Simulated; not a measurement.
**K (Im-3m, 1 atom in the cell): from the cell to its phonons**

Aim: the vibrations of K (Im-3m, 1 atom in the cell), their spectra, and whether the structure is stable.

Method: DFT PBEsol, scalar-relativistic, plane waves, PAW; PAW set soft_1.

The database entry behind the starting cell lists a temperature near 5 K, so it need not match the best structure at ambient conditions.

### Step 1. Set-up

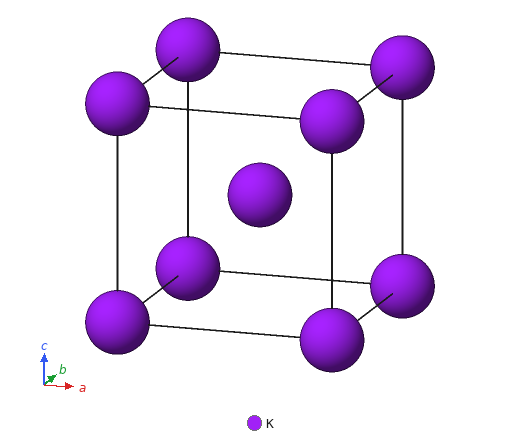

The starting structure, seen slightly off an axis (potassium purple). This picture shows the conventional cell, with its axes. Some periodic images of atoms are drawn too.

### Step 2. Bringing the structure to rest

The cell and atoms are relaxed, since residual forces and stress would shift the frequencies.

The input, input.yaml:

```yaml
crystal:
  lattice:
    - [-2.6125, 2.6125, 2.6125]
    - [2.6125, -2.6125, 2.6125]
    - [2.6125, 2.6125, -2.6125]
  atoms:
    - { symbol: K, position: [0.0, 0.0, 0.0] }
kpoints:
  mp_grid: { grid: [14, 14, 14] }
hamiltonian:
  xc: pbesol
  pseudopotentials: { kind: paw, paw: { folder: soft_1 }, xc_functional: pbe }
scf:
  occupations: { method: gaussian, width: 0.1 }
output:
  forces: true
  stress: true
  eigenvalues: true
relax:
  adjacent_minimum: "off"
  f_tol: 0.005
  max_steps: 80
  cell: { stress_tol: 0.05 }
```

Launch:

```bash
> dft run input.yaml --threads 4 --pin off --max-ram 7168MiB --backend cpu --events-out ev --progress --plain --runs-dir out
```

Numbers of over 12 decimals in the logs are rounded to 6 here.

What it wrote:

```text
Engine: dft, aarch64-unknown-linux-gnu
Pseudopotentials: kind: paw
Pseudopotential: K, paw, valence charge 9, recommended cutoff 420 eV (normal), soft_1/K.paw
Functional definition: PBEsol
  exchange = pbesol_x
  correlation = pbesol_c
Crystal: 1 atoms, lattice volume = 71.323 Å³
Basis set: ecut = 420 eV, 1433 PW (Γ), exchange–correlation on 64×64×64 points (8 copies of the dense FFT grid, shifted against one another)
Bands: 9, of which v1, the nominal top of the filled ones, is band 5 counted from 1 (4 counted from 0)
Symmetry: 48 space group operations
Space group: Im-3m (ITA 229), of the structure as read, at distance tolerance 4.1e-5 Å
k-points: 104 of 2744
Non-local potential: K, projectors of the file, l = 0: 3, l = 1: 2, l = 2: 2
PAW form: soft (Blöchl's): semilocal exchange-correlation on the pseudo side does not see the compensation charge
PAW frozen core: K, regenerated for the run's functional, and the local potential with it (the file was generated under x = pbe(κ = 0.804, μ = 0.219515), c = pbe(β = 0.066725))
PAW one-centre angular grid: K, 110 points (default); XC on 64 Gauss nodes
Initial density: superposition of atomic densities (chi_scale 0.1, normalization cell)
Initial wavefunctions: pseudopotential atomic-orbital guess
Functional: x = pbesol(κ = 0.804, μ = 0.123457), c = pbesol(β = 0.046)
SCF iter   1: F=—  HF=-1516.039766 eV  |F-HF|=—  |Δ(HF+E_count)|=         —  Δρ=4.17e-3  dr2=2.49e-2  ethr=3.10e-3  ⟨swp⟩=5.1  Hψ=6809  notcnv=0
preconditioner: auto → Kerker (q_TF=auto, 1.932 Å⁻¹)  [metal: Δε(μ)=0.043 eV  Ē_g=4.142 eV  σ=0.100 eV  W_gap=0.24  n_scr=12 (ndim 8)  ℏωp=4.4 eV  f_vac=0.000  D(μ)=0.83/eV (n_scr^D=0)]
SCF iter   2: F=—  HF=-1516.033526 eV  |F-HF|=—  |Δ(HF+E_count)|=   6.24e-3  Δρ=2.18e-3  dr2=9.88e-3  ethr=2.77e-4  ⟨swp⟩=1.6  Hψ=1881  notcnv=0  defer=14
SCF iter   3: F=—  HF=-1516.031016 eV  |F-HF|=—  |Δ(HF+E_count)|=   2.51e-3  Δρ=8.42e-4  dr2=1.36e-3  ethr=1.10e-4  ⟨swp⟩=2.8  Hψ=1384  notcnv=0  defer=18
SCF iter   4: F=—  HF=-1516.030919 eV  |F-HF|=—  |Δ(HF+E_count)|=   9.67e-5  Δρ=1.45e-4  dr2=1.32e-5  ethr=1.52e-5  ⟨swp⟩=2.1  Hψ=1227  notcnv=0  defer=18
SCF iter   5: F=—  HF=-1516.030925 eV  |F-HF|=—  |Δ(HF+E_count)|=   5.18e-6  Δρ=2.77e-5  dr2=4.40e-7  ethr=1.47e-7  ⟨swp⟩=2.5  Hψ=1376  notcnv=0  defer=18
SCF iter   6: F=-1516.030925 eV  HF=-1516.030925 eV  |F-HF|=2.93e-8  |Δ(HF+E_count)|=   4.65e-7  Δρ=4.83e-6  dr2=2.03e-8  ethr=1.11e-9  ⟨swp⟩=6.9  Hψ=5447  notcnv=0
SCF 1 converged in 6 iterations: F = -1516.030925 eV  dr2 = 2.03e-8
  greatest PAW one-centre occupation: 0.987 electrons in one spin orbital (limit 2), on the K atom at site 0 (counted from 0), in its partial waves of l = 0
relax step   1: F+E_penalty+E_count = -1516.03092513 eV  Δ(F+E_penalty+E_count) = +0.000e0 eV  max|allowed force component| = 0.000e0 eV/Å  Δτ_max = 0.0000 Å  P = -0.021 GPa  Ω = 71.323 Å³  (6 SCF iters, dr2 threshold 1.00e-7 eV, accepted)
Initial density: handed on by an earlier stage of this run
Initial wavefunctions: pseudopotential atomic-orbital guess (no wavefunctions were taken with the density)
iter 1 solved again at ethr=1.74e-7 eV; its pass at ethr=3.10e-3 eV (dr2=1.56e-5 eV) is discarded
SCF iter   1: F=—  HF=-1516.030925 eV  |F-HF|=—  |Δ(HF+E_count)|=         —  Δρ=4.86e-6  dr2=2.01e-8  ethr=1.74e-7  ⟨swp⟩=3.5  Hψ=9834  notcnv=0
preconditioner: auto → Kerker (q_TF=auto, 1.932 Å⁻¹)  [metal: Δε(μ)=0.043 eV  Ē_g=4.100 eV  σ=0.100 eV  W_gap=0.24  n_scr=12 (ndim 8)  ℏωp=4.4 eV  f_vac=0.000  D(μ)=0.83/eV (n_scr^D=0)]
SCF iter   2: F=—  HF=-1516.030925 eV  |F-HF|=—  |Δ(HF+E_count)|=   2.94e-7  Δρ=3.23e-6  dr2=9.85e-9  ethr=2.24e-10  ⟨swp⟩=2.0  Hψ=1220  notcnv=0
SCF iter   3: F=—  HF=-1516.030925 eV  |F-HF|=—  |Δ(HF+E_count)|=   1.59e-8  Δρ=4.13e-7  dr2=1.26e-10  ethr=1.09e-10  ⟨swp⟩=2.5  Hψ=1308  notcnv=0
SCF iter   4: F=—  HF=-1516.030925 eV  |F-HF|=—  |Δ(HF+E_count)|=  6.75e-11  Δρ=1.30e-7  dr2=1.31e-11  ethr=1.00e-12  ⟨swp⟩=5.6  Hψ=3569  notcnv=0
SCF iter   5: F=-1516.030925 eV  HF=-1516.030925 eV  |F-HF|=9.09e-13  |Δ(HF+E_count)|=  3.64e-12  Δρ=4.21e-8  dr2=2.93e-12  ethr=1.00e-12  ⟨swp⟩=4.0  Hψ=2663  notcnv=0
SCF 2 converged in 5 iterations: F = -1516.030925 eV  dr2 = 2.93e-12
relax step   2: F+E_penalty+E_count = -1516.03092513 eV  Δ(F+E_penalty+E_count) = -3.210e-9 eV  max|allowed force component| = 0.000e0 eV/Å  Δτ_max = 0.0000 Å  P = -0.021 GPa  Ω = 71.323 Å³  stress off target by 2.14e-2 GPa  SCF on the basis re-selected at this cell (its energy is not comparable with the rows above)  (5 SCF iters)
basis re-selected at this cell: Δ(F+E_penalty+E_count) = -3.210e-9 eV, ΔP = -0.000 GPa vs the last step (what re-selecting the basis moved, of the pressure what is left beyond the Pulay correction that the steps carried, after the strain that the cell walked since its last selection, with what the two solves' SCF thresholds leave and, on support functions, any second-order correction that the steps lacked; it is no measure of the basis error at this ecutwfc). This SCF's stress stands 2.14e-2 GPa from its target on what of the cell is left free (relax.cell.stress_tol is 5.00e-2 GPa) and its largest allowed force component is 0.00e0 eV/Å (relax.f_tol is 5.00e-3 eV/Å): [rest of the remark cut]
SCF converged after 5 iterations
Free energy (F): -1516.030925 eV
Harris-Foulkes:  -1516.030925 eV  (|F-HF|=9.09e-13)
Internal energy: -1516.026787 eV  (E = F + TS)
E sigma→0 (E₀):  -1516.028856 eV
Entropy (-TS):   -0.004138 eV (-4.138 meV/atom)
Fermi energy:    1.829320 eV
--- Per-component energies (eV) ---
  E_band       = -141.348150
  E_kinetic    = 252.565146
  E_local      = -748.547558  (includes V_loc(G=0)·N_el)
  E_nonlocal   = 13.940032
  E_hartree    = 266.375818
  E_xc         = -132.173544
  E_vxc        = -162.100654  (∫ρ·V_xc dr)
  E_paw        = -762.103425  (= ΣΔE_a)
  E_vpaw       = -29.956781  (= ΣTr[D̂ρ^β])
  E_aug_tail   = -0.000004  (compensation charges beyond the density's cutoff)
  E_ewald      = -406.191138
  E_core_change = 0.107885  (= ΣΔE_core)
  E_smearing   = -0.004138  (= −TS)
  E_closure    = 0.000000  (closes the sum)
  Σ components = -1516.030925   (vs F -1516.030925, Δ=0.00e0)
--- Forces (eV/Å), atoms counted from 1 ---
  atom   1  K     -0.00000000     0.00000000    -0.00000000
  max |Σ_I F_I| component: 9.86e-32 eV/Å
--- Stress (GPa, compression-positive) ---
       -0.021433       0.000000       0.000000
        0.000000      -0.021433      -0.000000
        0.000000       0.000000      -0.021433
  P = ⅓ Tr σ = -0.0214 GPa (-0.214 kbar)
--- Band table (eV; the first three rows and the last of 104) ---
  k-point 0: bands = ["-30.1382", "-13.6486", "-13.6486", "-13.6486", "-0.3665", "6.1526", "6.1526", "6.1526", "7.0791"]
  k-point 1: bands = ["-30.1380", "-13.6525", "-13.6499", "-13.6486", "-0.3013", "6.0619", "6.0670", "6.2046", "6.9516"]
  k-point 2: bands = ["-30.1373", "-13.6632", "-13.6535", "-13.6486", "-0.1080", "5.7002", "5.8546", "6.3594", "6.8323"]
  k-point 103: bands = ["-30.1296", "-13.7037", "-13.7037", "-13.7037", "3.4970", "3.4970", "5.3796", "5.3796", "5.3796"]
--- Relaxed structure (1 steps of the walk, 1 accepted, 1 SCFs on fresh bases) ---
  F+E_penalty+E_count = -1516.03092513 eV   max|allowed force component| = 0.000e0 eV/Å   (the final SCF, on the basis selected at the relaxed cell)
  cell:  # Å, volume = 71.3229 Å³
    - [-2.6125, 2.6125, 2.6125]
    - [2.6125, -2.6125, 2.6125]
    - [2.6125, 2.6125, -2.6125]
  atoms:
    - { symbol: K, position: [0.0, 0.0, 0.0] }
```

The job ended after 1.9 s (4 threads of Arm Neoverse V2, shared host; peak memory 0.37 GiB; 6.8 s of CPU time).

Little changed from the start: no atom moved by 0.005 Å and no cell edge by 0.1 %.

This step gave:

```
pressure          : -0.02143 GPa
volume per atom   : 71.32 Å³
gap on the k-mesh : 0 eV
```

In this step the volume went from 71.32 to 71.32 Å³/atom.

### Step 3. Relaxing to small forces for the phonons

Phonons need a cell at rest on their own settings, so the relaxation is repeated with tight tolerances on forces and stress on the k mesh and occupations of the first response run.

input.yaml, the sections that differ from step 2:

```yaml
kpoints:
  mp_grid: { grid: [16, 16, 16] }
scf:
  occupations: { method: methfessel_paxton, width: 0.2 }
relax:
  adjacent_minimum: "off"
  f_tol: 0.001
  max_steps: 60
  cell: { stress_tol: 0.01 }
# crystal, hamiltonian, output: as in step 2
```

What it wrote:

```text
[...]
Crystal: 1 atoms, lattice volume = 71.323 Å³
Basis set: ecut = 420 eV, 1433 PW (Γ), exchange–correlation on 64×64×64 points (8 copies of the dense FFT grid, shifted against one another)
Bands: 9, of which v1, the nominal top of the filled ones, is band 5 counted from 1 (4 counted from 0)
[... 1 set-up line as in the run before ...]
[...]
k-points: 145 of 4096
[...]
0.000000       0.000000       0.000268
  P = ⅓ Tr σ = 0.0003 GPa (0.003 kbar)
--- Band table (eV; the first three rows and the last of 145) ---
[...]
--- Relaxed structure (3 steps of the walk, 3 accepted, 1 SCFs on fresh bases) ---
[...]
cell:  # Å, volume = 70.8459 Å³
    - [-2.606664, 2.606664, 2.606664]
    - [2.606664, -2.606664, 2.606664]
    - [2.606664, 2.606664, -2.606664]
  atoms:
    - { symbol: K, position: [0.0, 0.0, 0.0] }
[key lines of the parts left out:]
SCF converged after 5 iterations
Free energy (F): -1516.029155 eV
Fermi energy:    1.869251 eV
```

It took 4.3 s on 4 threads; peak memory 0.41 GiB; 16 s of CPU time.

The steps of the relaxation:

```csv
step,energy less that of the first step (eV),largest force component (eV/Å),pressure (GPa),volume (Å³)
1,0.0000,0.0000,-0.02,71.32
2,0.0000,0.0000,-0.02,71.27
3,0.0000,0.0000,0.00,70.85
4*,0.0000,0.0000,0.00,70.85
```

Relaxation steps marked * repeat the geometry before them on a plane-wave basis chosen anew for their cell, so energy and pressure can jump there.

```csv
"conventional cell, symmetrised",before,after,change
a (Å),5.225,5.213,-0.2 %
b (Å),5.225,5.213,-0.2 %
c (Å),5.225,5.213,-0.2 %
volume (Å³/atom),71.32,70.85,-0.7 %
```

The relaxed structure:

```xyz
1
Lattice="-2.6067 2.6067 2.6067 2.6067 -2.6067 2.6067 2.6067 2.6067 -2.6067" Properties=species:S:1:pos:R:3 pbc="T T T"
K     0.0000    0.0000    0.0000
```

This step gave:

```yaml
pressure: 2.68e-4 GPa
volume_per_atom: 70.85 Å³
```

The forces vanish by symmetry and the pressure is 0.000 GPa, within the tolerances set. The cell now holds 70.85 Å³/atom.

### Step 4. Response at finite wavevector

Stability and thermal properties need the whole zone. Linear response on a 4×4×4 q mesh gives force constants as far as a supercell of that size would.

input.yaml, the sections that differ from step 3:

```yaml
crystal:
  lattice:
    - [-2.6066636516, 2.6066636516, 2.6066636516]
    - [2.6066636516, -2.6066636516, 2.6066636516]
    - [2.6066636516, 2.6066636516, -2.6066636516]
  atoms:
    - { symbol: K, position: [0.0, 0.0, 0.0] }
output:
  eigenvalues: true
phonons:
  method: dfpt
  qmesh: [4, 4, 4]
  temperatures: { t_max: 1000, t_step: 50 }
  qpath:
    path:
      - [[0.0, 0.0, 0.0], [0.5, -0.5, 0.5], [0.0, 0.0, 0.5], [0.0, 0.0, 0.0], [0.25, 0.25, 0.25], [0.5, -0.5, 0.5]]
      - [[0.25, 0.25, 0.25], [0.0, 0.0, 0.5]]
    npoints: 10
# kpoints, hamiltonian, scf: as in step 3
# relax: removed
```

What it wrote:

```text
[...]
Crystal: 1 atoms, lattice volume = 70.846 Å³
Basis set: ecut = 420 eV, 1409 PW (Γ), exchange–correlation on 64×64×64 points (8 copies of the dense FFT grid, shifted against one another)
Bands: 9, of which v1, the nominal top of the filled ones, is band 5 counted from 1 (4 counted from 0)
[... 1 set-up line as in the run before ...]
k-points: 145 of 4096
[...]
SCF iter   1: F=—  HF=-1516.038080 eV  |F-HF|=—  |Δ(HF+E_count)|=         —  Δρ=4.20e-3  dr2=2.50e-2  ethr=3.10e-3  ⟨swp⟩=5.0  Hψ=9190  notcnv=0
[...]
SCF iter   8: F=-1516.029155 eV  HF=-1516.029155 eV  |F-HF|=1.34e-11  |Δ(HF+E_count)|=  8.51e-10  S|Δr|=    0.00e0  Δρ=9.77e-8  dr2=6.55e-12  ethr=1.00e-12  ⟨swp⟩=4.1  Hψ=5612  notcnv=0
SCF 1 converged in 8 iterations: F = -1516.029155 eV  dr2 = 6.55e-12
[...]
NSCF: frozen V_eff on 145 k-points
[...]
DFPT response loops at q = (0, 0, 0) (fractional): preconditioner auto → Kerker (q_TF=auto, 1.934 Å⁻¹) (partly filled bands, converged f_vac=0.000); β = 1.00, the filter's whole step (`scf.mixing.beta` (0.50) is not read by the response loops under this deck's `scf.mixing.preconditioner`; to damp them name `kerker` or `kerker_dos`, under which they read `scf.mixing.beta`, and type it under 1.00, their step now; both keys bind the ground state too); Broyden in place of MSR1
[...]
SCF converged after 8 iterations
[...]
Free energy (F): -1516.029155 eV
[...]
Internal energy: -1516.029543 eV  (E = F + TS)
E sigma→0 (E₀):  -1516.029252 eV
Entropy (-TS):   0.000388 eV (0.388 meV/atom)
Fermi energy:    1.869252 eV
[...]
--- Band table (eV; the first three rows and the last of 145) ---
[...]
--- Phonons (Γ-DFPT): 1 representative perturbation + reference (Σ response iterations 3) ---
  ASR residual: 4.781e-5 → 0.000e0 eV/Å²; symmetrization residual: 2.274e-13 eV/Å²
  ASR residual per site (eV/Å²): 4.78e-5
  Γ frequencies (cm⁻¹): 0.00 0.00 0.00
--- Phonons (arbitrary-q DFPT): 8 irreducible q on the 4×4×4 mesh ---
  q = [0.0000, 0.0000, 0.0000] (star 1, of the zone-centre solve; hermiticity 2.98e-10, symmetrization 4.76e-9): -0.00 -0.00 -0.00
  q = [0.0000, 0.0000, 0.2500] (star 12, 2 solved perturbations in 3336 linear systems a pass and spin channel, the states on 2176 of 4096 k-point pairs; hermiticity 2.19e-12, symmetrization 3.89e-12): 12.22 35.95 55.83
[...]
q = [0.2500, 0.2500, 0.2500] (star 2, 1 solved perturbation on 589 of 4096 k-point pairs; hermiticity 6.19e-13, symmetrization 2.83e-12): 59.95 59.95 59.95
[...]
sum rule: each row above includes the acoustic sum rule's correction from the zone centre's row sums; it moved no ω² by more than (0.58 cm⁻¹)²
  mesh force constants: q→R imaginary residual 0.00e0; ASR residual 4.781e-5 → 0.000e0 eV/Å²; symmetrization residual 3.886e-16 eV/Å²
  interpolated dispersion: 62 rows × 3 modes
  density of states and harmonic sums: on the 20×20×20 q-mesh, interpolated from the force constants of a 4×4×4 supercell (no non-analytic term)
  largest difference from the sums on the solved wave vectors: F 9.31e-3 eV, S 1.33e-5 and C_V 4.01e-6 eV/K
  zero-point energy: 0.009605 eV/cell   skipped modes (ω ≤ 0): 3   left out of the sums: 1.25e-4 of the cell's modes: C_V's classical limit lies that fraction below 3 k_B per atom; for a crystal, a wire or a layer, F and S can be off by more, and a phonons.interpolated_qmesh denser along its periods is the remedy for the sampling
```

It took 2.7 min on 4 threads; peak memory 4 GiB.

The column dr2 measures how far the density is from self-consistency, as an energy; F and HF (Harris–Foulkes) agree once it is small.

This step gave:

- sum-rule residual before enforcement: 4.78e-5 eV/Å²
- lowest frequency on the path: 0 cm⁻¹
- highest frequency on the path or at a solved wavevector: 79.1 cm⁻¹
- mean frequency: 51.7 cm⁻¹
- Debye temperature (second moment): 102 K
- logarithmic mean frequency: 47.5 cm⁻¹
- lowest mode on the q mesh (acoustic modes at Γ apart): 12.22 cm⁻¹
- zero-point energy per atom: 9.61 meV
- heat capacity at 300 K: 24.80 J/(mol atoms K)
- vibrational entropy at 300 K: 61.91 J/(mol atoms K)

Frequencies (cm⁻¹) solved at each irreducible wavevector; negative means imaginary. Frequencies by wavevector, by row:

```csv
q in reciprocal lattice units,star,mode 1,mode 2,mode 3
0 0 0,1,0,0,0
0 0 0.25,12,12.2,36,55.8
0 0 -0.5,6,16.9,50.9,79.1
0 0.25 0.25,24,31.1,56.2,73
0.25 0.25 0.25,2,60,60,60
0.25 0.25 -0.25,6,52,52,55.5
0.25 -0.5 -0.5,12,51.7,64.1,76.8
-0.5 -0.5 -0.5,1,74.9,74.9,74.9
```

Interpolated from a 4×4×4 q mesh. The phonon branches at the labelled points (cm⁻¹):

```csv
point,branch 1,branch 2,branch 3
Γ,0,0,0
H,75,75,75
N,17,51,79
Γ,0,0,0
P,60,60,60
H,75,75,75
jump to P,60,60,60
N,17,51,79
```

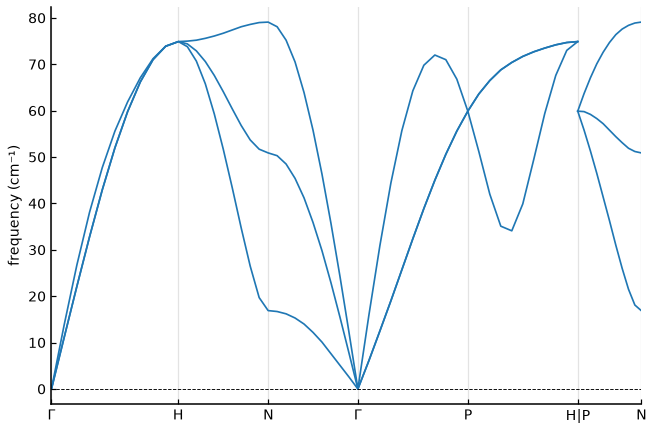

Phonon branches along the path.

The phonon density of states has structure finer than the step of the table below, so its rows give means over 5 cm⁻¹, whole bins alone (the curve runs from 0.5 to 79.5 cm⁻¹). Peaks (cm⁻¹: height): 33.5: 0.0530, 74.5: 0.134.

Tetrahedra on a 20×20×20 mesh, mean over bins of 1 cm-1. Interpolated from a 4×4×4 q mesh. Phonon density of states against wavenumber; means over each step:

```csv
wavenumber (cm⁻¹),phonon density of states (1/cm⁻¹/cell)
5,8.1e-4
10,0.00426
15,0.0118
20,0.0252
25,0.0332
30,0.0436
35,0.0443
40,0.0359
45,0.0373
50,0.0498
55,0.0549
60,0.0491
65,0.0453
70,0.0618
75,0.0940
```

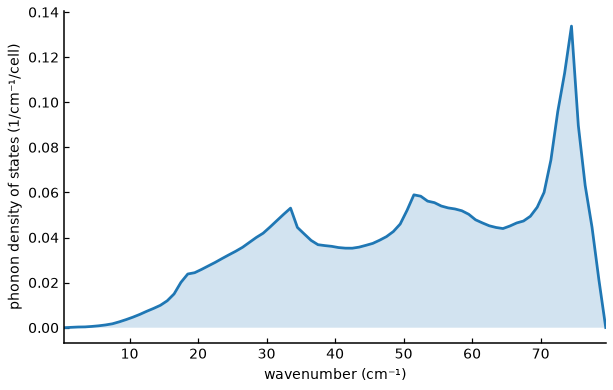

Phonon density of states, plotted against wavenumber.

Second derivatives of the energy by pair, one row for each kind of neighbour of each atom listed. Each entry sums the pair over the periodic images of the supercell that the q mesh stands for, and in a polar crystal it holds the long-range dipole part too. Force constants by pair, by row:

```csv
atom,neighbour,distance (Å),third of the trace (eV/Å²),along the pair's line (eV/Å²)
K1,itself,0,0.4327,–
K1,K,4.515,-0.0491,-0.1589
K1,K,5.213,-0.0095,-0.022
K1,K,7.373,0.0024,0.006
```

Harmonic thermodynamic functions per atom, from the density of states. Interpolated from a 4×4×4 q mesh. Thermodynamic functions, by row:

```csv
T (K),F_vib (meV/atom),S (J/mol-atom/K),C_V (J/mol-atom/K)
0,9.61,0,0
50,5.35,19.54,20.52
100,-9.17,35.07,23.7
200,-55.18,51.88,24.62
300,-114.5,61.91,24.8
400,-182.5,69.05,24.86
500,-257.1,74.6,24.89
600,-336.8,79.14,24.9
700,-420.9,82.98,24.91
800,-508.6,86.31,24.92
900,-599.6,89.24,24.92
1000,-693.5,91.87,24.93
```

Harmonic mean-square displacement, third of the trace. Interpolated from a 4×4×4 q mesh. Mean square displacements, by row:

```csv
T (K),K1 U_eq (Å²)
0,0.01024
100,0.05085
300,0.1498
600,0.2992
```

Symmetry leaves 8 wavevectors to solve. The lowest mode among them, the acoustic zeros apart, lies at q = (0, 0, 0.25) and is real, 12.2 cm⁻¹.

### Step 5. Results

- space group after relaxation (within 0.01 Å): Im-3m
- volume per atom: 70.8 Å³
- electronic character: no gap on this mesh
- lowest mode on the q mesh (acoustic modes at Γ apart): 12.2 cm⁻¹
- highest frequency on the path or at a solved wavevector: 79.1 cm⁻¹
- zero-point energy per atom: 9.61 meV
- heat capacity at 300 K: 24.8 J/(mol atoms K)
- vibrational entropy at 300 K: 61.9 J/(mol atoms K)
- Debye temperature (second moment): 102 K
- imaginary modes on the 4×4×4 q mesh: none

The structure is a minimum as far as tested: no mode is imaginary at the 8 irreducible wavevectors of the 4×4×4 mesh, and the softest away from the acoustic zeros lies at 12 cm⁻¹. With no gap, or one that is small against the smearing, the frequencies hang on the k mesh and the smearing, most of all near Kohn anomalies. The PAW files were made for PBE and serve the other functionals too. These are harmonic frequencies at zero temperature: anharmonic shifts, linewidths and thermal expansion are left out.

[Logs are printed without paths, hosts, clocks, repeated set-up lines and the standing remarks that a program may print on its own settings, such as how far it seeks lower states.]

[Hosts, paths, dates, database ids (printed as entryN), source tags and the programs' standing remarks are cut or masked in the printed files.]
